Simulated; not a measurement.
# Single-point calculation, with input and output: Be

- system: Be (2 atoms in the cell)
- method: DFT, LDA, all-electron LAPW, scalar-relativistic; levels and slopes on a fine mesh, independent-particle optical spectra, no spin polarisation

The structure derives from an entry of the Crystallography Open Database. Figures and captions count atoms from 1; the log counts them from 0 in places.

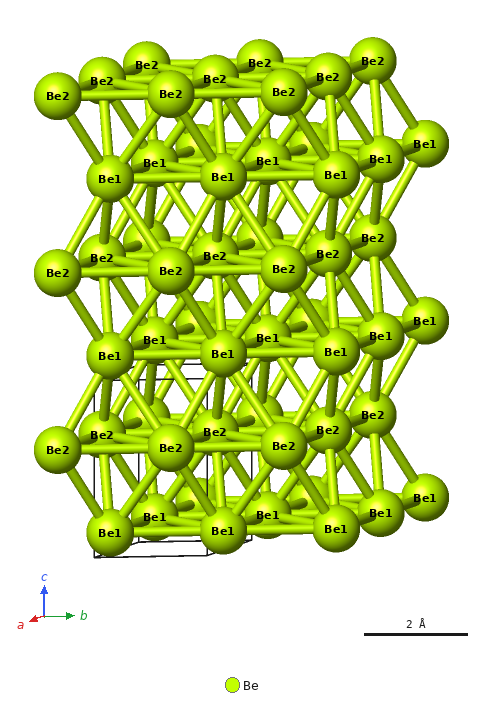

Figure 1. The structure as given in the input (ball-and-stick view of the cell of the calculation, repeated 3 × 3 × 3, seen slightly off an axis; atoms are numbered from 1 in the order of the input). Near neighbours in the crystal (not all of them lie inside the picture): Be has 12 Be at 2.18 to 2.23 Å.

Results in brief

```tsv
quantity	value
outcome	converged
space group (tolerance 0.01 Å)	P6₃/mmc (194)
electrons in bands (core shells apart)	8
free energy	−794.8270 eV
Fermi energy	8.780 eV
pressure	−0.09 GPa
largest force (length of the vector)	under 0.001 eV/Å
hardware	1 thread of Intel Xeon (Sapphire Rapids), 64 GiB of memory available, shared host
wall time	35 s
peak memory	0.34 GiB
```

Notes

The program warns: the optical spectrum is taken on partly filled bands.

The input
```yaml
crystal:
  lattice:
    - [2.23070417574, 0.0, 0.0]
    - [-1.11535208787, 1.93184648452, 0.0]
    - [0.0, 0.0, 3.50546610124]
  atoms:
    - { symbol: Be, position: [0.333333333333, 0.666666666667, 0.25] }
    - { symbol: Be, position: [0.666666666667, 0.333333333333, 0.75] }
kpoints:
  mp_grid: { grid: [20, 20, 12] }
scf:
  occupations: { method: fermi_dirac, width: 0.05 }
hamiltonian:
  xc: lda
  pseudopotentials: { kind: all_electron, lapw: { basis_error: 0.001 } }
output:
  forces: true
  stress: true
  eigenvalues: true
  eigenstates:
    nscf_kmesh: { grid: [28, 28, 16] }
    de_dk: true
    e_range: [-14, 14]
  optics:
    e_range: [0, 20]
    de: 0.2
    sigma: 0.25
    bands: { spectra_wanted_up_to: 20 }
    nscf_kmesh: { grid: [28, 28, 16] }
    drude_damping: 0.1
checkpoint:
  write: ck
  write_wavefunctions: false
```

Command:
```bash
dft run input.yaml --threads 1 --pin off --max-ram 3072MiB --backend cpu --events-out ev --progress --plain --runs-dir out
```

Log
```
LAPW: plane waves up to 6.325 Å⁻¹, error target 1.0e-3 eV per atom; small_component_spin mean_spin; Be in spheres of 1.088 Å, 4 of its electrons in bands, Dirac shells [] (how accurate: hamiltonian.pseudopotentials.lapw.basis_error, Limitations)
Engine: dft, x86_64-unknown-linux-gnu
Pseudopotentials: kind: all_electron
Pseudopotential: Be, LAPW, valence charge 4, lapw/all_electron/scalar/gaussian/Be, Koelling and Harmon's equation, gaussian nucleus
Functional definition: SPW92
  exchange = slater_x
  correlation = pw_c
Crystal: 2 atoms, lattice volume = 15.106 Å³
Basis set: ecut = 152.40989424237466 eV, 67 PW (Γ), exchange–correlation at level 2
Bands: 8, of which v1, the nominal top of the filled ones, is band 4 counted from 1 (3 counted from 0)
Symmetry: 24 space group operations
Space group: P63/mmc (ITA 194), of the structure as read, at distance tolerance 2.5e-5 Å
k-points: 308 of 4800
Non-local potential: Be, projectors of the file, none
Initial density: superposition of atomic densities (chi_scale 0.1, normalization cell)
Initial wavefunctions: plane waves of lowest kinetic energy (no species holds an atomic orbital)
Functional: x = slater, c = lda
iter 1 solved again at ethr=3.09e-4 eV; its pass at ethr=1.00e-1 eV (dr2=2.47e-2 eV) is discarded
SCF iter   1: F=—  HF=-794.845315 eV  |F-HF|=—  |Δ(HF+E_count)|=         —  Δρ=1.44e-2  dr2=2.48e-2  ethr=3.09e-4  ⟨swp⟩=2.9  Hψ=22130  notcnv=0
preconditioner: auto → none  [metal: Δε(μ)=0.015 eV  Ē_g=13.226 eV  σ=0.050 eV  W_gap=0.08  n_scr=2 (ndim 8)  ℏωp=19.1 eV  f_vac=0.000  D(μ)=0.15/eV (n_scr^D=0)  sad-step TF]
SCF iter   2: F=—  HF=-794.831443 eV  |F-HF|=—  |Δ(HF+E_count)|=   1.39e-2  Δρ=9.35e-3  dr2=1.06e-2  ethr=3.09e-4  ⟨swp⟩=2.0  Hψ=5981  notcnv=0
iter 3 solved again at ethr=9.64e-7 eV; its pass at ethr=1.32e-4 eV (dr2=7.71e-5 eV) is discarded
SCF iter   3: F=—  HF=-794.826973 eV  |F-HF|=—  |Δ(HF+E_count)|=   4.47e-3  Δρ=7.96e-4  dr2=7.68e-5  ethr=9.64e-7  ⟨swp⟩=2.0  Hψ=11065  notcnv=0
SCF iter   4: F=—  HF=-794.826954 eV  |F-HF|=—  |Δ(HF+E_count)|=   1.97e-5  Δρ=1.72e-5  dr2=2.18e-8  ethr=9.60e-7  ⟨swp⟩=2.0  Hψ=5975  notcnv=0
SCF iter   5: F=—  HF=-794.826954 eV  |F-HF|=—  |Δ(HF+E_count)|=   2.82e-8  Δρ=1.16e-6  dr2=1.30e-10  ethr=2.72e-10  ⟨swp⟩=3.2  Hψ=6635  notcnv=0
SCF iter   6: F=-794.826954 eV  HF=-794.826954 eV  |F-HF|=9.85e-11  |Δ(HF+E_count)|=   1.11e-9  Δρ=4.39e-8  dr2=1.23e-13  ethr=1.62e-12  ⟨swp⟩=2.3  Hψ=6085  notcnv=0
SCF 1 converged in 6 iterations: F = -794.826954 eV  dr2 = 1.23e-13
```

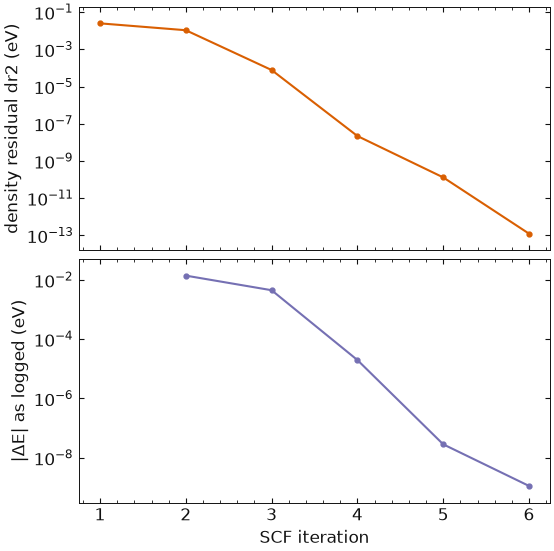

Figure 2. Convergence of the self-consistent field: density residual dr2 and size of the energy change against the SCF iteration. The residual falls at every step.

```
NSCF: frozen V_eff on 720 k-points
NSCF: frozen V_eff on 720 k-points
SCF converged after 6 iterations
Free energy (F): -794.826954 eV
Harris-Foulkes:  -794.826954 eV  (|F-HF|=9.85e-11)
Internal energy: -794.825726 eV  (E = F + TS)
E sigma→0 (E₀):  -794.826340 eV
Entropy (-TS):   -0.001227 eV (-0.614 meV/atom)
Fermi energy:    8.779776 eV
--- Per-component energies (eV) ---
  E_band       = -342.985885
  E_kinetic    = 786.674474
  E_xc         = -149.293555
  E_electrostatic = -1432.206645  (all electrons and nuclei)
  E_smearing   = -0.001227  (= −TS)
  E_closure    = 0.000000  (closes the sum)
  E_atoms      = -786.371046  (free atoms, spherical and without spin; not in F)
  Σ components = -794.826954   (vs F -794.826954, Δ=0.00e0)
  Basis errors (estimates in eV, not in F): energy 8.3e-4 per atom: plane waves 8.3e-4 (4.6e-4 summed), levels above the bands 9.4e-96, relativity 5.3e-10, radial functions 3.8e-6, core shells 0.0e0; eigenvalues (radial functions only) 9.5e-6; not estimated: angular momenta, meshes, grids; target (lapw.basis_error) 1.0e-3; muffin-tin radii Be 1.088 Å
--- Forces (eV/Å), atoms counted from 1 ---
  atom   1  Be     0.00000000    -0.00000000     0.00000000
  atom   2  Be     0.00000000     0.00000000     0.00000000
  max |Σ_I F_I| component: 1.85e-17 eV/Å
--- Stress (GPa, compression-positive) ---
       -0.091962      -0.000000       0.000000
       -0.000000      -0.091962       0.000000
        0.000000       0.000000      -0.098842
  P = ⅓ Tr σ = -0.0943 GPa (-0.943 kbar)
--- Band table (eV; the first three rows and the last of 308) ---
  k-point 0: bands = ["-89.5160", "-89.4788", "-2.5653", "4.2932", "10.3036", "25.1438", "25.1438", "28.0799"]
  k-point 1: bands = ["-89.5154", "-89.4794", "-2.5051", "3.9481", "10.7942", "25.2002", "25.2002", "28.0590"]
  k-point 2: bands = ["-89.5135", "-89.4813", "-2.3243", "3.1415", "12.0340", "25.3659", "25.3659", "27.9858"]
  k-point 307: bands = ["-89.4769", "-89.4769", "7.4549", "7.4549", "9.4273", "9.4273", "15.7128", "15.7128"]
--- Fermi surface from the table of eigenstates, both spin states counted (twice the sheets' area in a run without spin) ---
  How far the three rows differ hints at the mesh's error and does not bound it.
  reading                E - E_F (eV)   area (Å⁻²)  resistivity times mean free path along x, y, z (Ω·m²), under one mean free path over the surface
  by tetrahedra                0.0931       14.437  1.9352e-15  1.9352e-15  2.6095e-15
  by the states' slopes        0.1235       17.218  1.4786e-15  1.4786e-15  2.9678e-15
  on every second point        0.0512        9.871  2.7352e-15  2.7352e-15  4.2117e-15
```
